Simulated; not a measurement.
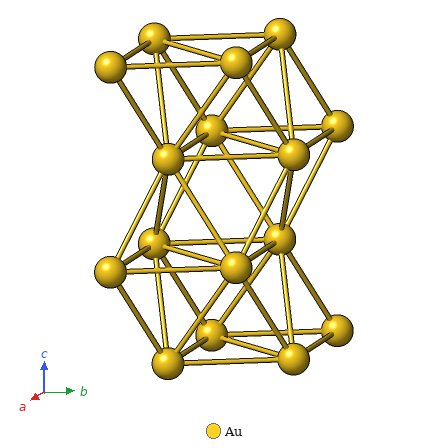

System: N on a slab of content Au. The picture shows the clean slab (repeated in the plane, vacuum cut away).

Structure:
```yaml
crystal:
  lattice:
    - [2.83990, 0.00000, 0.00000]
    - [-1.41990, 2.55070, 0.00000]
    - [0.00000, 0.00000, 24.28530]
  atoms:
    - { symbol: Au, position: [0.33585, 0.67171, 0.35001] }
    - { symbol: Au, position: [0.66415, 0.32829, 0.45000] }
    - { symbol: Au, position: [0.33427, 0.67251, 0.54974] }
    - { symbol: Au, position: [0.66465, 0.32963, 0.65033] }
```

How it was computed, with an electronic-structure code: adsorption at several starting sites on a slab cut from the named crystal, one adsorbate a surface cell, the lower planes held, the adsorption energy counts from the clean slab and the free, spin-polarised adsorbate, negative where bound, plane waves with PAW datasets, Γ-centred k mesh. Level: r2SCAN, no spin polarisation.

crystal formula Au; crystal space group number 63; Miller index h 0; Miller index k 0; Miller index l 1; top plane Au; bottom plane Au; planes 4; surface cell (1, 1); slab thickness as cut 7.29 Å; vacuum 17 Å; surface area 7.244 Å²; wave cutoff 500 eV; k mesh 12×11×1; occupations Gaussian; smearing width 0.1 eV; boundary dipole corrected; adsorbate N.

Sites are named by a rule of distances and placed in fractions of the cell vectors a and b; the slab's top layers relax too; key: 1 = top site at (0.67, 0.33); 2 = hollow site at (1.00, 1.00); 3 = bridge site at (0.17, 0.33).

What does the calculation give for the adsorption energy of each starting site?

The adsorbate slid sideways from no. 3 (by 0.8 Å). Among these starts the lowest are no. 2 and no. 3, which are equal within what the calculation resolves; no. 1 is 0.940 eV higher.

```json
{"starting site": "no. 1", "adsorption energy (eV)": "0.136"}
{"starting site": "no. 2", "adsorption energy (eV)": "-0.804"}
{"starting site": "no. 3", "adsorption energy (eV)": "-0.804"}
```

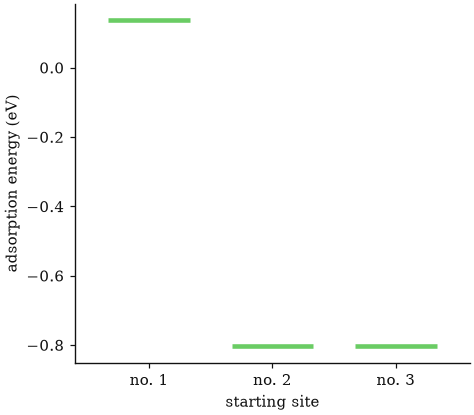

Limits of the calculation: k mesh lowers the symmetry; no spin polarisation, a magnetic state may lie lower; open-shell adsorbate run without spin; xc potential rough in thin density.

Run times: 4 timed runs behind this (r2SCAN relaxation; inputs of 4 to 5 atoms) needed 8.7 to 21 min of wall time each, on 2 threads of Intel Xeon at 2.5 GHz (Skylake/Cascade Lake). Launch command: `dft run input.yaml --threads 2 --pin off --max-ram 5120MiB --backend cpu --events-out ev --progress --plain --runs-dir out`. The hosts were shared, so the times are rough. The program was a development build.
